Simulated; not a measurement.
# Where O_i (8-fold void) puts its levels in the gap of CaO (Fm-3m), part 2 of 2

Aim: at which Fermi levels does O_i (8-fold void) in CaO (Fm-3m) change its charge? The model is a cell of 54 host atoms with 1 O put in.

Place-levels on r2SCAN runs: charge-transition levels and formation energies with image-charge correction and potential alignment at the atomic sites; PAW set soft_1.

So far. Step 3 (Levels against the band edges, r2SCAN): Under r2SCAN the gap is 4.20 eV, (+1/0) 0.00 (with band filling), (0/−1) 2.94, (−1/−2) 2.32 eV; the steps are inverted, so the lowest state changes at (0/−2) 2.63 eV.

## (3) Levels against the band edges, r2SCAN (continued)

Limit set by the element alone; other compounds of these elements are not counted. Chemical potentials from the elements' reference states: Ca 0.00 eV, O -6.43 eV. Formation energies (Ca-rich), with the Fermi level at the valence top and at the conduction bottom (gap 4.20 eV):

```tsv
charge	at valence top (eV)	at conduction bottom (eV)	correction included (eV)
+1	7.75	11.95	0.09
0	7.75	7.75	0.00
−1	10.69	6.49	0.05
−2	13.02	4.62	0.45
```

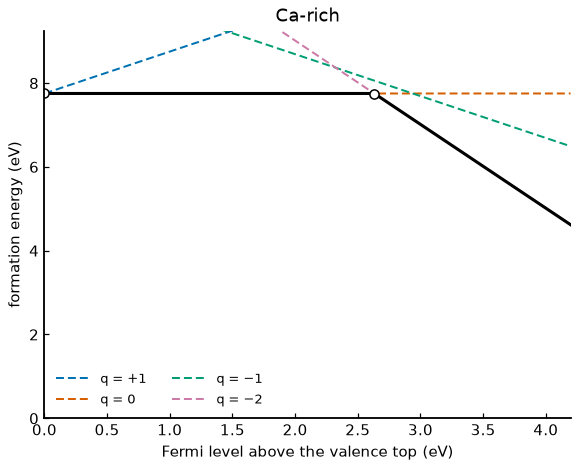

Formation energy against Fermi level; the thick line follows the lowest charge state and circles mark the transition levels.

Limit set by the element alone; other compounds of these elements are not counted. Chemical potentials from the elements' reference states: O 0.00 eV, Ca -6.43 eV. Formation energies (O-rich), with the Fermi level at the valence top and at the conduction bottom (gap 4.20 eV):

```tsv
charge	at valence top (eV)	at conduction bottom (eV)	correction included (eV)
+1	1.32	5.52	0.09
0	1.32	1.32	0.00
−1	4.26	0.06	0.05
−2	6.58	-1.81	0.45
```

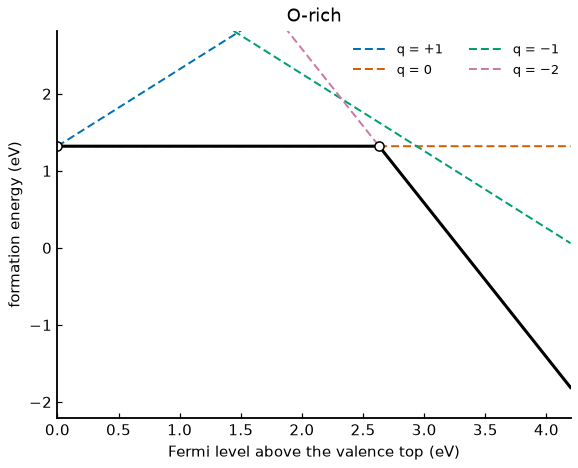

Formation energy against Fermi level; the thick line follows the lowest charge state and circles mark the transition levels.

## (4) Levels against the band edges, PBEsol

PBEsol on the same structure is run to see how far the result rests on the functional, though not on the errors that semilocal functionals share; the sampling changes too, to one point at (¼, ¼, ¼), so differences hold both changes.

qm2.pbesol/input.yaml

```yaml
crystal:
  checkpoint: "../qm2.relax.run"
  host: checkpoint
total_charge: -2
basis:
  ecutwfc: 420
  xc_grid: 2
hamiltonian:
  xc: pbesol
  pseudopotentials: { kind: paw, paw: { folder: soft_1 }, xc_functional: pbe }
kpoints:
  mp_grid: { grid: [1, 1, 1], shift: [0.25, 0.25, 0.25] }
scf:
  occupations: { method: fermi_dirac, width: 0.01 }
  max_iter: 60
output:
  forces: true
  eigenvalues: true
  charged_corrections:
    epsilon: 3.85
    static_epsilon: 16.67
    defect_position: [0.083333, 0.75, 0.75]
  eigenstates: { localisation: true }
  populations: true
checkpoint:
  write: "../qm2.pbesol.run"
  compress: false
  write_wavefunctions: false
  write_every: 100000
```

Elapsed: 20 s, on 4 threads of Arm Neoverse V1, shared host; peak memory 1.4 GiB; 75 s of CPU time.

levels.pbesol.yaml

```yaml
host:
  run: host.pbesol.run
states: [qm2.pbesol.run, qm2_M2.pbesol.run, qm1_M1.pbesol.run, q0.pbesol.run, q0_M2.pbesol.run, qp1_M1.pbesol.run]
geometry_from:
  qm2.pbesol.run: qm2.relax.run
  qm2_M2.pbesol.run: qm2_M2.relax.run
  qm1_M1.pbesol.run: qm1_M1.relax.run
  q0.pbesol.run: q0.relax_smeared.run
  q0_M2.pbesol.run: q0_M2.relax.run
  qp1_M1.pbesol.run: qp1_M1.relax.run
chemical_potentials:
  O:
    energy: -558.291301
    dataset: <sha256 of the dataset>
```

On the command line:

```
$ dft place-levels levels.pbesol.yaml -- --threads 4 --pin off --max-ram 15073MiB
```

Numbers of over 12 decimals in the logs are rounded to 6 here.

The log of the run:

```text
[...]
formation energy of charge +1: +1.005 eV with the Fermi level at the valence edge
formation energy of charge 0: +1.005 eV with the Fermi level at the valence edge
formation energy of charge -1: +3.665 eV with the Fermi level at the valence edge
formation energy of charge -2: +5.553 eV with the Fermi level at the valence edge
  edges by pbesol, gap 3.535 eV; the host is sampled to repeats of 10.17 Å
[... the lines on each state left out ...]
```

Wall time 0.35 s (4 threads).

Under PBEsol the gap is 3.53 eV, (+1/0) 0.00 (with band filling), (0/−1) 2.66, (−1/−2) 1.89 eV; the steps are inverted, so the lowest state changes at (0/−2) 2.27 eV; the stage before (r2SCAN, at other k-points) gave a gap of 4.20 eV and levels within 0.44 eV of these.

## (5) Cost and result

Levels between neighbouring charges, in eV above each run's own valence top:

```tsv
	gap (eV)	(+1/0)	(0/−1)	(−1/−2)	CPU time a state at this stage (restarts are quicker than cold starts)
r2SCAN, 2×2×2 shifted mesh	4.20	0.00	2.94	2.32	14 min
PBEsol on r2SCAN structures, (¼, ¼, ¼)	3.53	0.00	2.66	1.89	3.1 min
```

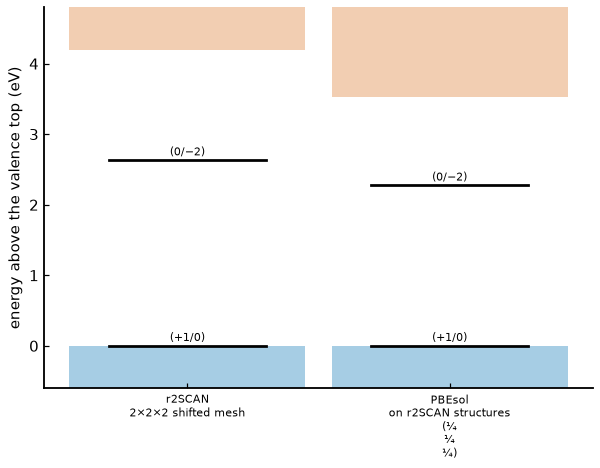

Levels between stable charges at each rung, each against its own band edges (shaded).

## (6) Outcome

* gap of the host: 4.20 eV (r2SCAN)
* level (plus 1/0): 0.00 eV above the valence top (-0.14 eV above the valence top without the band-filling term)
* level (0/minus 1): 2.94 eV above the valence top, not a change between lowest states
* level (minus 1/minus 2): 2.32 eV above the valence top, not a change between lowest states
* level (0/minus 2): 2.63 eV above the valence top
* lowest of the charges placed, just above the valence top (0.02 eV): 0
* lowest of the charges placed, just below the conduction bottom (0.02 eV): −2
* lowest formation energy at mid-gap of the charges run, Ca-rich: 7.75 eV
* lowest formation energy at mid-gap of the charges run, O-rich: 1.32 eV

In words: Of the charges placed (−2, −1, 0 and +1), the lowest changes at 2.63 eV (0/−2) above the valence top, in a gap of 4.20 eV. (0/−2) passes over charge −1, which lies 0.31 eV above the two there; a lower structure or spin state of it, if missed, would change that. Charges below −2 were not placed, so these runs say nothing of levels that involve them. States placed: +1 at 1 μB; 0 at 0 μB and 2 μB; −1 at 1 μB; −2 at 0 μB and 2 μB. Other spin states or structures, where not listed, weren't placed. The program finds carriers beyond a band edge of the host and adds a band-filling term at charge +1 (-0.14 eV); steps to such a charge show no bound level, and a defect level inside a band would be read the same way. At charge 0 and +1 the atom put in ends up to 1.5 Å from its starting place, so the name tells the start alone and the levels can join different sites. The program doubts the alignment of potentials for at least one state, a sign that the cell is small. Limits: r2SCAN makes the gap too small and tends to spread out bound carriers; where a gas molecule sets a chemical potential or the host's formation energy, its binding is uncorrected; force components of up to 0.14 eV/Å remain in a run at the final settings.

[Logs are printed without paths, hosts, clocks, repeated set-up lines and the standing remarks that a program may print on its own settings, such as how far it seeks lower states.]

[Hosts, paths, dates, database ids (printed as entryN), source tags and the programs' standing remarks are cut or masked in the printed files.]

[Where a table of states has a column of steps, it counts the stored structures, which are thinned; the runs took as many ionic steps or more.]

[A defect's name tells the site on which it was built; relaxed atoms can leave that site.]

[For some hosts the program warned that the k-mesh of the response run may be too coarse for force constants and the static dielectric constant; such warnings are not shown here.]
